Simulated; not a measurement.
# Be2C: valence-band photoemission

Aim: the valence spectrum of Be2C from He I to hard X-rays, and which orbitals make each feature.

Calculated with an electronic-structure code; DFT, PBE, plane-wave PAW, default files, scalar-relativistic, in the first sound run; inputs show where later runs differ.

The database entry behind the starting cell differs from later determinations by our own check (0.1 to 0.3 % short, probably kX units), so it need not match the best structure at ambient conditions.

## Step 1: Set-up

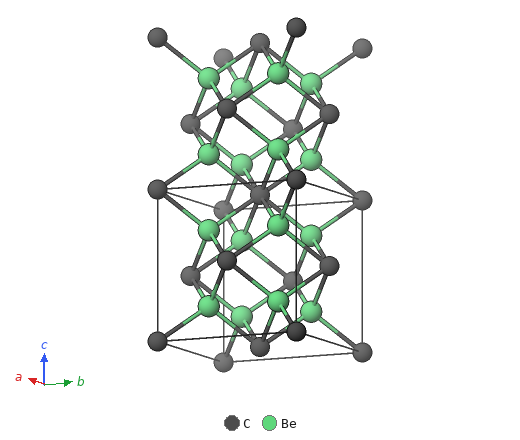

The cell as given, from a free direction (carbon dark grey, beryllium green). 1×1×2 cells are drawn. This picture shows the conventional cell, with its axes. Some periodic images of atoms are drawn too.

## Step 2: The base run

The base run gives the projected DOS, from which the spectra are built. The DOS is taken on a denser mesh than the density.

input.yaml

```yaml
crystal:
  lattice:
    - [0.0, 2.165, 2.165]
    - [2.165, 0.0, 2.165]
    - [2.165, 2.165, 0.0]
  atoms:
    - { symbol: C, position: [0.0, 0.0, 0.0] }
    - { symbol: Be, position: [0.75, 0.75, 0.75] }
    - { symbol: Be, position: [0.25, 0.25, 0.25] }
kpoints:
  mp_grid: { grid: [14, 14, 14] }
  band_path:
    path:
      - [[0.0, 0.0, 0.0], [0.5, 0.0, 0.5], [0.625, 0.25, 0.625]]
      - [[0.375, 0.375, 0.75], [0.0, 0.0, 0.0], [0.5, 0.5, 0.5], [0.5, 0.25, 0.75], [0.5, 0.0, 0.5]]
    npoints: 15
scf:
  occupations: { method: fermi_dirac, width: 0.05 }
  n_extra_bands: 10
hamiltonian:
  xc: pbe
  pseudopotentials: { kind: paw }
output:
  forces: true
  stress: true
  dos:
    projected: true
    de: 0.05
    e_range: [-28, 12]
    nscf_kmesh: { grid: [24, 24, 24] }
  fatbands: true
  write_density: true
  write_potential: true
  elf: true
  volumetric_format: npy
```

The run is started by

```bash
> dft run input.yaml --threads 2 --pin off --max-ram 4096MiB --backend cpu --events-out ev --progress --plain --runs-dir out
```

Numbers of over 12 decimals in the logs are rounded to 6 here.

Log:

```text
scf.n_extra_bands = 10 over 4 filled bands (N_el = 8.0): the run solves 14 bands
Engine: dft, x86_64-unknown-linux-gnu
Pseudopotentials: kind: paw
Pseudopotential: C, paw, valence charge 4, recommended cutoff 420 eV (normal), C.paw
Pseudopotential: Be, paw, valence charge 2, recommended cutoff 420 eV (normal), Be.paw
Functional definition: PBE
  parameter kappa = 0.804
  parameter beta = 0.066725
  exchange = pbe_x(kappa = kappa, mu = beta*pi^2/3)
  correlation = pbe_c(beta = beta)
Crystal: 3 atoms, lattice volume = 20.296 Å³
Basis set: ecut = 420 eV, 411 PW (Γ), exchange–correlation on 48×48×48 points (8 copies of the dense FFT grid, shifted against one another)
Bands: 14, of which v1, the nominal top of the filled ones, is band 4 counted from 1 (3 counted from 0)
Symmetry: 48 space group operations
Space group: Fm-3m (ITA 225), of the structure as read, at distance tolerance 2.7e-5 Å
k-points: 104 of 2744
Non-local potential: C, projectors of the file, l = 0: 2, l = 1: 2, l = 2: 1
Non-local potential: Be, projectors of the file, l = 0: 2, l = 1: 2, l = 2: 1
PAW form: soft (Blöchl's): semilocal exchange-correlation on the pseudo side does not see the compensation charge
PAW one-centre angular grid: C, 110 points (default); XC on 64 Gauss nodes
PAW one-centre angular grid: Be, 110 points (default); XC on 64 Gauss nodes
Initial density: superposition of atomic densities (neutral atoms: chi_scale 0, normalization atom), corrected by the library's trained network
Initial wavefunctions: pseudopotential atomic-orbital guess
Functional: x = pbe(κ = 0.804, μ = 0.219515), c = pbe(β = 0.066725)
SCF iter   1: F=—  HF=-437.172255 eV  |F-HF|=—  |Δ(HF+E_count)|=         —  Δρ=6.53e-4  dr2=1.79e-5  ethr=1.77e-3  ⟨swp⟩=5.5  Hψ=8470  notcnv=0  defer=59
preconditioner: auto → none  [insulator: Δε(μ)=1.169 eV  Ē_g=20.109 eV  σ=0.050 eV  W_gap=1.00  n_scr=0 (ndim 8)  ℏωp=23.3 eV  f_vac=0.000  D(μ)=0.00/eV (n_scr^D=0)  ε∞_Penn≈2.3]
SCF iter   2: F=—  HF=-437.172440 eV  |F-HF|=—  |Δ(HF+E_count)|=   1.85e-4  Δρ=3.34e-4  dr2=5.16e-6  ethr=2.24e-7  ⟨swp⟩=2.3  Hψ=2713  notcnv=0  defer=101
SCF iter   3: F=—  HF=-437.172418 eV  |F-HF|=—  |Δ(HF+E_count)|=   2.18e-5  Δρ=1.07e-4  dr2=2.63e-6  ethr=6.45e-8  ⟨swp⟩=2.0  Hψ=1452  notcnv=0  defer=101
SCF iter   4: F=—  HF=-437.172417 eV  |F-HF|=—  |Δ(HF+E_count)|=   7.39e-7  Δρ=3.71e-5  dr2=3.05e-7  ethr=3.29e-8  ⟨swp⟩=1.5  Hψ=1187  notcnv=0  defer=101
iter 5 did not close the SCF: its close was put off for the readings that it lacked (scf_convergence_deferred on its scf_iter line)
SCF iter   5: F=-437.172417 eV  HF=-437.172417 eV  |F-HF|=8.58e-9  |Δ(HF+E_count)|=   7.81e-8  Δρ=7.91e-6  dr2=1.33e-8  ethr=3.81e-9  ⟨swp⟩=2.1  Hψ=1366  notcnv=0  defer=101
SCF iter   6: F=-437.172417 eV  HF=-437.172417 eV  |F-HF|=4.63e-10  |Δ(HF+E_count)|=   2.61e-9  Δρ=1.84e-6  dr2=7.29e-10  ethr=1.66e-10  ⟨swp⟩=7.8  Hψ=6884  notcnv=0
SCF 1 converged in 6 iterations: F = -437.172417 eV  dr2 = 7.29e-10
  greatest PAW one-centre occupation: 0.622 electrons in one spin orbital (limit 2), on the C atom at site 0 (counted from 0), in its partial waves of l = 0
NSCF: frozen V_eff on 92 k-points
NSCF: frozen V_eff on 413 k-points
SCF converged after 6 iterations
Free energy (F): -437.172417 eV
Harris-Foulkes:  -437.172417 eV  (|F-HF|=4.63e-10)
Internal energy: -437.172417 eV  (E = F + TS)
E sigma→0 (E₀):  -437.172417 eV
Entropy (-TS):   -0.000000 eV (-0.000 meV/atom)
Fermi energy:    10.176517 eV
--- Per-component energies (eV) ---
  E_band       = 25.179592
  E_kinetic    = 135.247750
  E_local      = -87.385382  (includes V_loc(G=0)·N_el)
  E_nonlocal   = 35.290486
  E_hartree    = 27.467123
  E_xc         = -89.287290
  E_vxc        = -103.426310  (∫ρ·V_xc dr)
  E_paw        = -218.372726  (= ΣΔE_a)
  E_vpaw       = -9.481455  (= ΣTr[D̂ρ^β])
  E_aug_tail   = 0.000007  (compensation charges beyond the density's cutoff)
  E_ewald      = -240.132385
  E_smearing   = -0.000000  (= −TS)
  E_closure    = 0.000000  (closes the sum)
  Σ components = -437.172417   (vs F -437.172417, Δ=0.00e0)
--- Forces (eV/Å), atoms counted from 1 ---
  atom   1  C     -0.00000000     0.00000000     0.00000000
  atom   2  Be     0.00000000    -0.00000000    -0.00000000
  atom   3  Be    -0.00000000     0.00000000    -0.00000000
  max |Σ_I F_I| component: 3.70e-17 eV/Å
--- Stress (GPa, compression-positive) ---
       -0.214757      -0.000000      -0.000000
        0.000000      -0.214757      -0.000000
       -0.000000      -0.000000      -0.214757
  P = ⅓ Tr σ = -0.2148 GPa (-2.148 kbar)
--- Band table (eV; the first three rows and the last of 104) ---
  k-point 0: bands = [-5.4484, 9.5787, 9.5787, 9.5787, 13.7140, 13.7140, 13.7140, 16.3197, ... 6 higher]
  k-point 1: bands = [-5.3670, 8.8297, 9.4131, 9.4131, 13.9559, 13.9559, 14.2148, 16.5138, ... 6 higher]
  k-point 2: bands = [-5.1242, 7.2893, 9.0319, 9.0319, 14.4999, 14.4999, 14.9783, 17.0913, ... 6 higher]
  k-point 103: bands = [-1.5345, 3.3938, 3.4674, 3.9065, 14.8275, 18.1935, 18.2110, 20.0893, ... 6 higher]
```

Elapsed: 2.5 s, on 2 threads of Intel Xeon 6975P-C (Granite Rapids), shared host; peak memory 0.38 GiB.

The column dr2 measures how far the density is from self-consistency, as an energy; F and HF (Harris–Foulkes) agree once it is small.

Numbers from this step:

| Property | Result |
| --- | --- |
| free energy | -437.1724 eV |
| Fermi energy | 10.18 eV |
| gap by band count | 1.170 eV |
| symmetry operations | 48 |
| pressure | -0.2148 GPa |
| zero of energy | Fermi level |
| share of occupied states in no projected shell | 0.0703 of the occupied states in the window |
| DOS at the Fermi level | 0 states/eV/cell |
| gap on the path | 1.17 eV |

The electronic bands at the labelled points (eV, zero at the Fermi level; v1 is the highest filled band, c1 the lowest empty one):

```csv
point,v4,v3,v2,v1,c1,c2,c3
Γ,-15.64,-0.61,-0.61,-0.61,3.52,3.52,3.52
X,-12.03,-7.38,-5.33,-5.33,0.56,5.12,12.64
U,-11.87,-7.45,-6.89,-4.59,2.69,7.68,10.94
jump to K,-11.87,-7.45,-6.89,-4.59,2.69,7.68,10.94
Γ,-15.64,-0.61,-0.61,-0.61,3.52,3.52,3.52
L,-12.78,-9.33,-2.44,-2.44,4.41,4.41,6.39
W,-11.71,-6.86,-6.51,-6.51,5.11,7.52,8.91
X,-12.03,-7.38,-5.33,-5.33,0.56,5.12,12.64
```

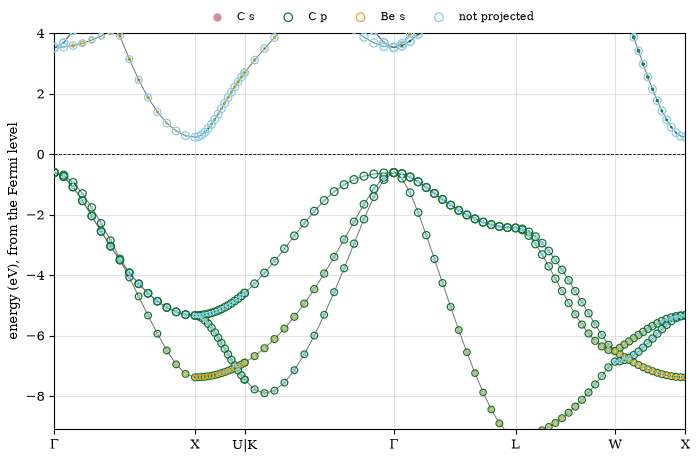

Electronic bands along the path; dots are coloured as in the legend, and their area grows with the weight.

The DOS has structure finer than the step of the table below, so its rows give means over 2.5 eV, whole bins alone (the curve runs from -17.1 to 12.0 eV). Peaks (eV: height): total -5.22: 1.21, 4.38: 1.74, 6.47: 1.32, 9.97: 1.19; C 2p -7.12: 0.778, -5.22: 0.956, 9.97: 0.127; C 2s -11.93: 1.05, 6.47: 0.169; Be 2s -12.72: 0.247, -7.12: 0.208, 6.47: 0.409; Be 2p* 4.38: 1.50, 9.97: 0.772.

* holds the states left over by the projection beside any projected weight of its own. DOS against E, zero at the Fermi level; means over each step; values in states/eV/cell:

```
E (eV)   total     C 2p     C 2s   Be 2s   Be 2p*
 -15.0   0.192  0.00898   0.0799   0.101        0
 -12.5   0.608   0.0204    0.435   0.134  0.00420
 -10.0  0.0457   0.0312   8.7e-4  0.0122  0.00149
  -7.5   0.648    0.453   0.0445   0.109   0.0417
  -5.0    1.02    0.801   0.0351  0.0739    0.106
  -2.5   0.654    0.561   0.0117  0.0112   0.0702
   0.0  0.0492   0.0342  0.00115  3.7e-4   0.0134
   2.5   0.244   0.0114   0.0146  0.0213    0.196
   5.0    1.10   0.0495   0.0402   0.189    0.821
   7.5    1.06   0.0819   0.0789   0.307    0.591
  10.0   0.950    0.103   0.0239   0.202    0.621
```

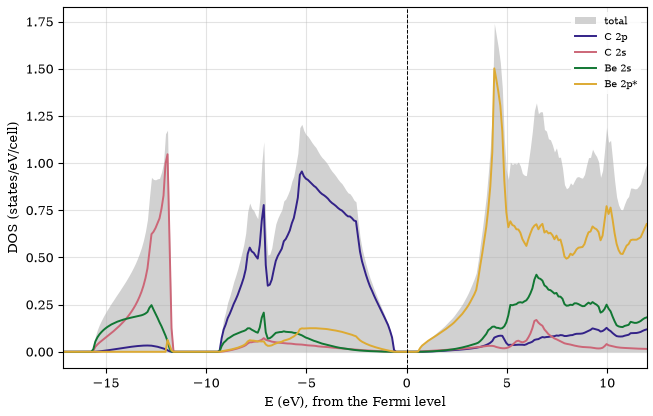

DOS, plotted against E.

This run's widths, added to any smearing of the DOS itself: Gaussian 0.3 eV, Lorentzian 0.05 eV plus 0.08 an eV of depth. Intensity against binding energy, zero at the Fermi level; values in % of the maximum within 13 eV:

```
binding energy (eV)  21.2 eV  40.8 eV  1486.7 eV  2984.3 eV  5950 eV
                  0     2.30     2.43      0.559      0.520    0.505
                  2     50.6     50.0       3.89       3.10     2.82
                  4     94.2     93.4      10.00       8.46     7.90
                  6     73.0     74.9       15.3       13.9     13.4
                  8     49.1     51.7       13.6       12.6     12.2
                 10     4.88     8.51       8.46       8.36     8.31
                 12        -     42.0       90.0       90.1     90.2
                 14        -     24.9       43.9       43.6     43.4
                 16        -     5.24       8.53       8.44     8.38
```

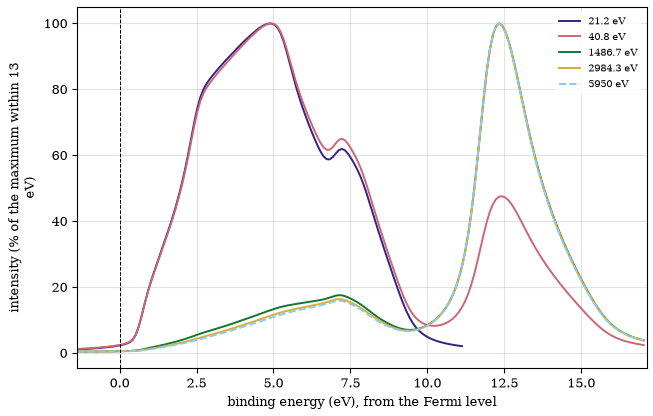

Intensity, plotted against binding energy.

Maxima picked by a test of local sharpness, so broad peaks and shoulders can be missing; peaks within 0.45 eV of a curve's cut are left out. Valence peaks, by row:

```csv
photon energy (eV),binding energy (eV),height (% of the maximum within 13 eV),main shell,its share (%)
21.2,7.2,61.92,C 2p,89.4
21.2,4.9,100,C 2p,94.05
40.8,12.4,47.6,C 2s,81.45
40.8,7.2,65.02,C 2p,83.48
40.8,4.95,100,C 2p,92.07
1487,12.35,100,C 2s,96.09
1487,7.15,17.55,C 2s,71.36
2984,12.35,100,C 2s,96.56
2984,7.15,16.35,C 2s,76.95
5950,12.35,100,C 2s,96.86
5950,7.15,15.83,C 2s,79.76
```

Shapes are the site's partial DOS without matrix elements, which overweights lines from ligand s bands. The intensity, C K by emission energy less the core level's binding energy, zero at the Fermi level; read off at these points:

| emission energy less the core level's binding energy (eV) | intensity, C K (% of the unpolarised maximum) |
| --- | --- |
| -16.0 | 0.767 |
| -14.0 | 2.77 |
| -12.0 | 2.87 |
| -10.0 | 5.09 |
| -8.0 | 46.6 |
| -6.0 | 71.5 |
| -4.8 | 100.0 |
| -4.0 | 95.3 |
| -2.0 | 52.6 |
| 0.0 | 2.66 |

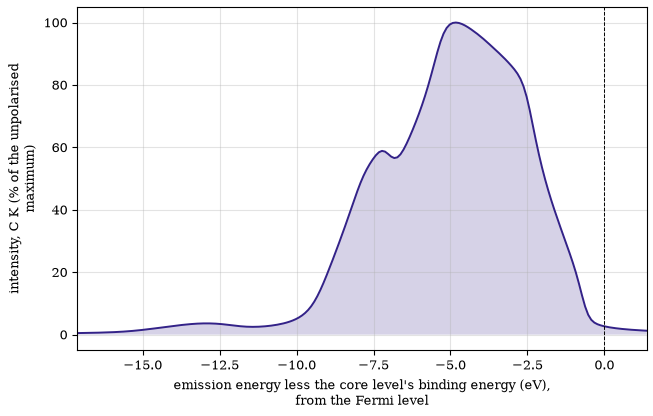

Intensity, C K, plotted against emission energy less the core level's binding energy.

Shapes are the site's partial DOS without matrix elements, which overweights lines from ligand s bands. Emission peaks, by row:

```
line  energy (eV)  height (%)
 C K         -7.2        58.9
 C K        -4.85         100
```

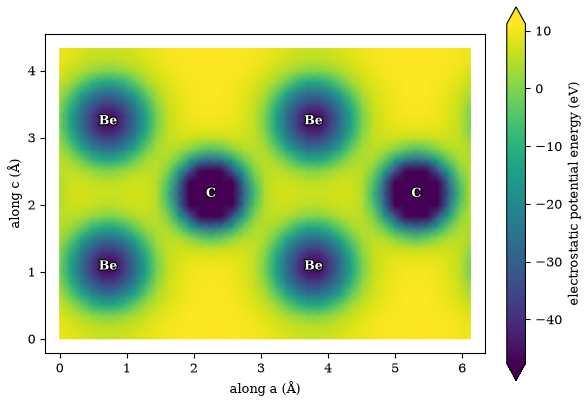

Electrostatic potential energy in the ac plane of a cell with a along [110], b along [-110] and c along [001] of the cube at fractional y = 0.000, with atoms of C and Be within 0.2 Å of it. With pseudopotentials it is smooth inside the atoms' cores, unlike the true potential. The map starts off the cell's origin, so that atoms lie inside it.

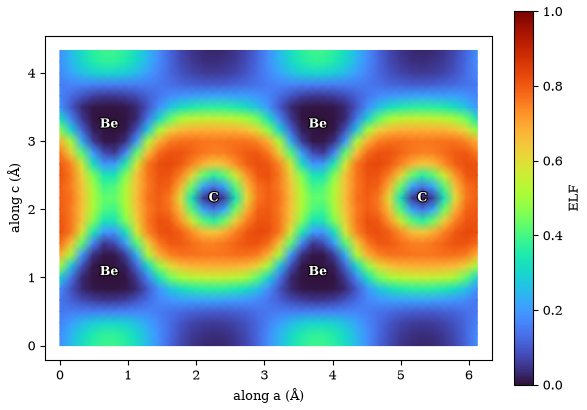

ELF in the ac plane of a cell with a along [110], b along [-110] and c along [001] of the cube at fractional y = 0.000, with atoms of C and Be within 0.2 Å of it. It is the smooth field of the valence electrons, not physical close to the nuclei. The map starts off the cell's origin, so that atoms lie inside it.

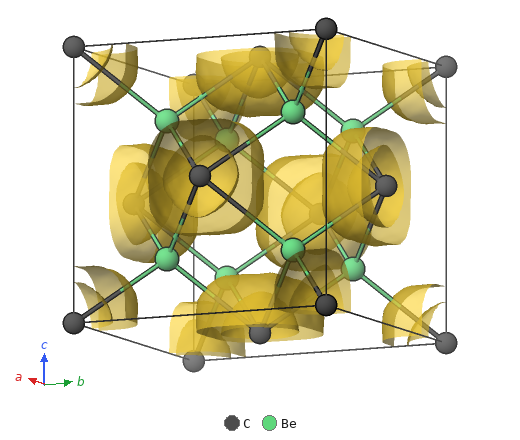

Surface of ELF = 0.74.

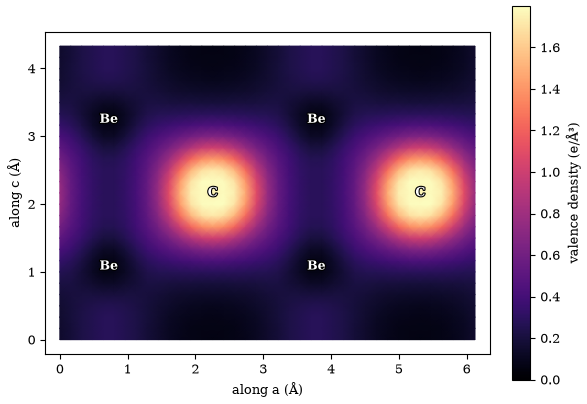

Valence density in the ac plane of a cell with a along [110], b along [-110] and c along [001] of the cube at fractional y = 0.000, with atoms of C and Be within 0.2 Å of it. It is the smooth field of the valence electrons, not physical close to the nuclei. The map starts off the cell's origin, so that atoms lie inside it.

Recipe: projected DOS times atomic cross section and asymmetry factor (linear light, 0° from the polarisation), occupied states only, Fermi edge at 300 K, a Lorentzian width of 0.05 eV growing by 0.08 eV per eV of binding energy, and a resolution of 0.3 eV. Curves are cut 10 eV under the photon energy, above any shell that the free atom's threshold puts out of reach, or at the lower edge of the window: 11.2 eV at 21.2 eV, 17.1 eV at 40.8 eV, 17.1 eV at 1486.7 eV, 17.1 eV at 2984.3 eV and 17.1 eV at 5950 eV. A star in tables and legends marks shells that hold the states left over by the projection (7.0 % of the filled ones), a stand-in for orbitals that the files don't project on. Matrix elements of the solid and inelastic losses aren't modelled, nor non-dipole terms, which matter above 3 keV.

Share of each shell in the spectrum's area (%), by photon energy:

```
 shell  21.2 eV  40.8 eV  1486.7 eV  2984.3 eV  5950 eV
  C 2s      1.3     18.5       86.9       89.9     91.3
  C 2p     93.4     73.6        3.8        1.6      0.8
 Be 2s      3.4      7.1        9.2        8.5      7.8
Be 2p*      2.0      0.8        0.0        0.0      0.0
```

At this level the gap is 1.17 eV on the path.

(Continued in part 2 of 3.)

[Logs are printed without paths, hosts, clocks, repeated set-up lines and the standing remarks that a program may print on its own settings, such as how far it seeks lower states.]

[Hosts, paths, dates, database ids (printed as entryN), source tags and the programs' standing remarks are cut or masked in the printed files.]

[Maps of the electrostatic potential energy from the program leave out the sawtooth potential of an applied field or a dipole correction, so their vacuum need not be flat; work functions include it.]

[Peak lists hold at most the 14 tallest peaks of each spectrum; further lines can be left out.]
